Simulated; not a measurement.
**Run report: CO₂, single-point calculation**

- system: CO₂ (molecule in a box, 3 atoms in the cell)
- method: DFT PBE, scalar-relativistic, plane waves, PAW, no spin polarisation

The structure derives from an entry of the Crystallography Open Database. It belongs to a series of runs on one base structure; here: the molecular layer at its places in the relaxed adsorbed structure. Figures and captions count atoms from 1; the log counts them from 0 in places.

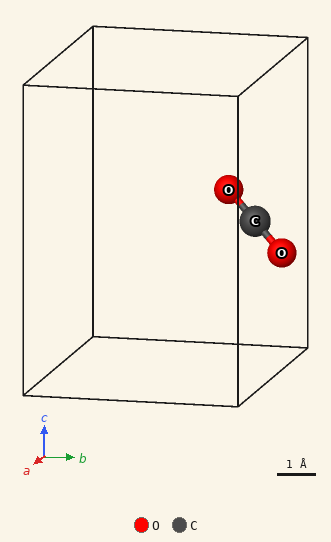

The input geometry (ball-and-stick view of the cell of the calculation, with the vacuum cut short, seen slightly off an axis). Near neighbours in the crystal (not all of them lie inside the picture): O has 1 C at 1.17 Å; C has 2 O at 1.17 Å.

The input
```yaml
crystal:
  lattice:
    - [8.3809955899, 0.0, 0.0]
    - [0.0, 5.9262588147, 0.0]
    - [0.0, 0.0, 24.2857466924]
  atoms:
    - { symbol: O, position: [0.9790197901, 0.057040455, 0.6955516235] }
    - { symbol: C, position: [0.9354143636, -0.0827585591, 0.7262889802] }
    - { symbol: O, position: [0.8922913461, -0.2209311654, 0.7571961714] }
basis:
  ecutwfc: 420
kpoints:
  mp_grid: { grid: [2, 3, 1] }
hamiltonian:
  xc: pbe
scf:
  occupations: { method: gaussian, width: 0.05 }
output:
  forces: true
  eigenvalues: true
  write_density: true
  volumetric_format: npy
efield:
  axis: 3
  dipole_correction: true
  ramp_width: 0.04
```

Command:
```bash
dft run input.yaml --threads 4 --pin off --max-ram 10240MiB --backend cpu --events-out ev --progress --plain --runs-dir out
```

Output
```
Engine: dft, x86_64-unknown-linux-gnu
Pseudopotentials: kind: paw
Pseudopotential: O, paw, valence charge 6, recommended cutoff 420 eV (normal), O.paw
Pseudopotential: C, paw, valence charge 4, recommended cutoff 420 eV (normal), C.paw
Functional definition: PBE
  parameter kappa = 0.804
  parameter beta = 0.06672455060314922
  exchange = pbe_x(kappa = kappa, mu = beta*pi^2/3)
  correlation = pbe_c(beta = beta)
Crystal: 3 atoms, lattice volume = 1206.223 Å³
Basis set: ecut = 420 eV, 23511 PW (Γ), exchange–correlation on 120×80×360 points (8 copies of the dense FFT grid, shifted against one another)
Bands: 12, of which v1, the nominal top of the filled ones, is band 8 counted from 1 (7 counted from 0)
Symmetry: 1 space group operations
Space group: P1 (ITA 1), of the structure as read, at distance tolerance 1.1e-4 Å
k-points: 4 of 6 (time reversal used)
Non-local potential: O, projectors of the file, l = 0: 2, l = 1: 2, l = 2: 1
Non-local potential: C, projectors of the file, l = 0: 2, l = 1: 2, l = 2: 1
PAW form: soft (Blöchl's): semilocal exchange-correlation on the pseudo side does not see the compensation charge
PAW one-centre angular grid: O, 110 points (default); XC on 64 Gauss nodes
PAW one-centre angular grid: C, 110 points (default); XC on 64 Gauss nodes
Initial density: superposition of atomic densities (neutral atoms: chi_scale 0, normalization atom), corrected by the library's trained network
Initial wavefunctions: pseudopotential atomic-orbital guess
Functional: x = pbe(κ = 0.804, μ = 0.2195149727645171), c = pbe(β = 0.06672455060314922)
SCF iter   1: F=—  HF=-1384.849839 eV  |F-HF|=—  |Δ(HF+E_count)|=         —  Δρ=2.34e-3  dr2=7.86e-2  ethr=1.77e-3  p=0.001 e·Å  D=1.36e-4 V/Å  ΔV_dip=-0.00 eV  dr2_dipole=3.19e-7  V_vac-E_F(+/−)=5.19/5.20 eV  ⟨swp⟩=6.2  Hψ=348  notcnv=0
efield: sawtooth ramp at fractional position 0.2064 (placed from the atoms, in the widest stretch of the axis that holds none; the zero of the levels goes with the place), width 0.0400; the density the first Hamiltonian is built on has a dipole p = 0.001 e·Å; the dipole correction subtracts the counter field D = 1.36e-4 V/Å, which shifts the + side's vacuum level by -0.00 eV against the − side's; the planar-averaged density in the ramp window peaks in size at 5.4e-7 e/Å³
preconditioner: auto → Resta (q_TF=auto, 1.327 Å⁻¹)  ε∞=1.1  [insulator: Δε(μ)=7.721 eV  Ē_g=11.251 eV  σ=0.050 eV  W_gap=1.00  n_scr=54 (ndim 8)  ℏωp=3.7 eV  f_vac=0.928  D(μ)=0.00/eV (n_scr^D=0)  ε∞_Penn≈1.1  vacuum switching on, ρ_ref=9.2e-3 e/Å³]
SCF iter   2: F=—  HF=-1384.840820 eV  |F-HF|=—  |Δ(HF+E_count)|=   9.02e-3  Δρ=1.84e-3  dr2=2.91e-2  ethr=4.91e-4  p=0.002 e·Å  D=2.88e-4 V/Å  ΔV_dip=-0.01 eV  dr2_dipole=1.19e-7  V_vac-E_F(+/−)=5.17/5.17 eV  ⟨swp⟩=3.0  Hψ=136  notcnv=0
SCF iter   3: F=—  HF=-1384.834112 eV  |F-HF|=—  |Δ(HF+E_count)|=   6.71e-3  Δρ=4.38e-4  dr2=1.02e-3  ethr=1.82e-4  p=0.002 e·Å  D=2.30e-4 V/Å  ΔV_dip=-0.01 eV  dr2_dipole=1.08e-7  V_vac-E_F(+/−)=5.21/5.21 eV  ⟨swp⟩=2.0  Hψ=84  notcnv=0
SCF iter   4: F=—  HF=-1384.835110 eV  |F-HF|=—  |Δ(HF+E_count)|=   9.99e-4  Δρ=1.21e-4  dr2=1.22e-4  ethr=6.40e-6  p=0.003 e·Å  D=4.00e-4 V/Å  ΔV_dip=-0.01 eV  dr2_dipole=5.98e-7  V_vac-E_F(+/−)=5.21/5.22 eV  ⟨swp⟩=3.2  Hψ=91  notcnv=0
SCF iter   5: F=—  HF=-1384.835215 eV  |F-HF|=—  |Δ(HF+E_count)|=   1.05e-4  Δρ=1.09e-4  dr2=1.45e-4  ethr=7.59e-7  p=0.001 e·Å  D=1.98e-4 V/Å  ΔV_dip=-0.00 eV  dr2_dipole=9.71e-7  V_vac-E_F(+/−)=5.22/5.22 eV  ⟨swp⟩=2.0  Hψ=84  notcnv=0
SCF iter   6: F=—  HF=-1384.835198 eV  |F-HF|=—  |Δ(HF+E_count)|=   1.68e-5  Δρ=2.35e-5  dr2=5.44e-6  ethr=7.59e-7  p=0.002 e·Å  D=2.94e-4 V/Å  ΔV_dip=-0.01 eV  dr2_dipole=2.81e-8  V_vac-E_F(+/−)=5.22/5.22 eV  ⟨swp⟩=2.0  Hψ=52  notcnv=0
SCF iter   7: F=—  HF=-1384.835221 eV  |F-HF|=—  |Δ(HF+E_count)|=   2.28e-5  Δρ=4.29e-6  dr2=1.11e-7  ethr=3.40e-8  p=0.002 e·Å  D=3.01e-4 V/Å  ΔV_dip=-0.01 eV  dr2_dipole=1.43e-9  V_vac-E_F(+/−)=5.22/5.22 eV  ⟨swp⟩=2.0  Hψ=72  notcnv=0
SCF iter   8: F=-1384.835221 eV  HF=-1384.835221 eV  |F-HF|=1.75e-8  |Δ(HF+E_count)|=   1.01e-7  Δρ=2.49e-6  dr2=3.49e-8  ethr=6.25e-10  p=0.002 e·Å  D=3.08e-4 V/Å  ΔV_dip=-0.01 eV  dr2_dipole=1.41e-10  V_vac-E_F(+/−)=5.22/5.22 eV  ⟨swp⟩=13.0  Hψ=316  notcnv=0
SCF 1 converged in 8 iterations: F = -1384.835221 eV  dr2 = 3.49e-8
  greatest PAW one-centre occupation: 0.885 electrons in one spin orbital (limit 2), on the O atom at site 2 (counted from 0), in its partial waves of l = 0
SCF converged after 8 iterations
Free energy (F): -1384.835221 eV
Harris-Foulkes:  -1384.835221 eV  (|F-HF|=1.75e-8)
Internal energy: -1384.835221 eV  (E = F + TS)
E sigma→0 (E₀):  -1384.835221 eV
Fermi energy:    -4.963908 eV
Dipole field:    D = 0.000315 V/Å  (p = 0.002097 e·Å, saw-weighted, corrected)
Work function:   Φ+ = 5.2169 eV   Φ− = 5.2245 eV
Levels:          The Fermi level and band energies are counted from a zero that moves with the ramp; work functions are not
--- Per-component energies (eV) ---
  E_band       = -250.578538
  E_kinetic    = 434.478138
  E_local      = -3711.032461  (includes V_loc(G=0)·N_el)
  E_nonlocal   = 124.865570
  E_hartree    = 1610.653989
  E_xc         = -191.213447
  E_vxc        = -241.643561  (∫ρ·V_xc dr)
  E_paw        = -415.670590  (= ΣΔE_a)
  E_vpaw       = -78.557513  (= ΣTr[D̂ρ^β])
  E_aug_tail   = 0.004885  (compensation charges beyond the density's cutoff)
  E_efield     = 0.000000  (sawtooth field / dipole correction)
  E_vefield    = 0.000003  (∫n·V_field dr)
  E_ewald      = 763.078697
  E_smearing   = -0.000000  (= −TS)
  E_closure    = -0.000000  (closes the sum)
  Σ components = -1384.835221   (vs F -1384.835221, Δ=0.00e0)
--- Forces (eV/Å), atoms counted from 1 ---
  atom   1  O     -0.08677616    -0.19966046     0.13880431
  atom   2  C      0.16118045     0.36772104    -0.25078256
  atom   3  O     -0.07434158    -0.16790009     0.11185791
  max |Σ_I F_I| component: 1.60e-4 eV/Å
--- Band table (eV) ---
  k-point 0: bands = ["-28.8656", "-27.8701", "-13.6157", "-12.4390", "-12.4282", "-12.4146", "-8.8378", "-8.8235", "-1.1130", "-0.2660", "-0.2554", "0.2552"]
  k-point 1: bands = ["-28.8653", "-27.8704", "-13.6121", "-12.4440", "-12.4268", "-12.4259", "-8.8269", "-8.8152", "-0.6754", "-0.2646", "-0.2518", "0.7154"]
  k-point 2: bands = ["-28.8656", "-27.8701", "-13.6156", "-12.4391", "-12.4283", "-12.4146", "-8.8378", "-8.8235", "-0.9302", "-0.2660", "-0.2538", "0.2434"]
  k-point 3: bands = ["-28.8653", "-27.8704", "-13.6121", "-12.4440", "-12.4268", "-12.4259", "-8.8269", "-8.8152", "-0.5079", "-0.2630", "-0.2444", "0.7016"]
```

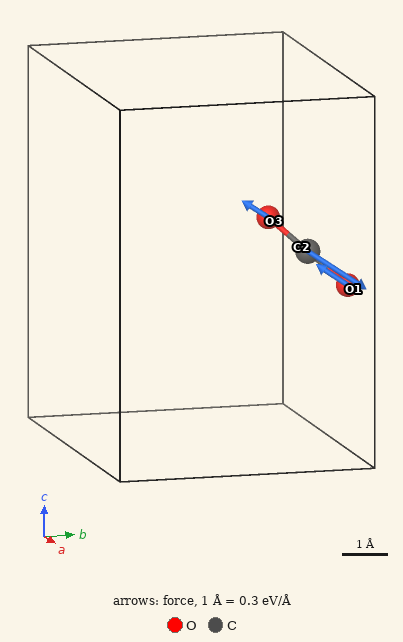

Forces on the atoms as blue arrows (ball-and-stick view of the cell of the calculation, with the vacuum cut short, seen slightly off an axis; atoms are numbered from 1 in the order of the input). The largest act on C2 (0.47 eV/Å); O1 (0.26 eV/Å); O3 (0.22 eV/Å). The geometry is not a stationary point of this energy.

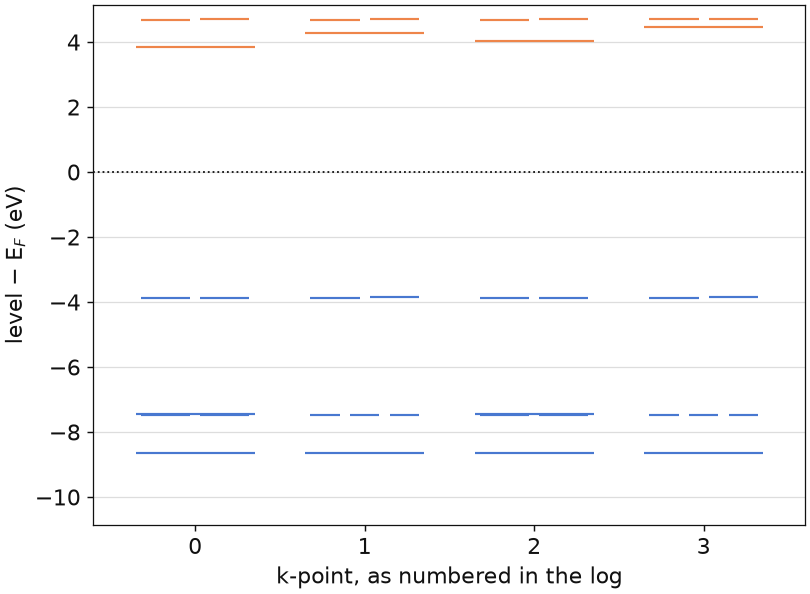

Kohn–Sham levels near the Fermi level (dotted) at the few k-points that the log prints; levels within 0.02 eV of each other stand side by side. Among these points the highest filled and lowest empty levels are 7.70 eV apart, which is the gap on the mesh.

Key numbers

```csv
quantity,value
outcome,converged
electrons treated,16
free energy,−1384.8352 eV
Fermi energy,−4.964 eV
gap on the k-point mesh,7.70 eV
largest force (length of the vector),0.473 eV/Å
hardware,"4 threads of AMD EPYC (Zen 5), 32 GiB of memory available, shared host"
wall time,0.97 s (CPU time 3.2 s)
peak memory,1 GiB
```
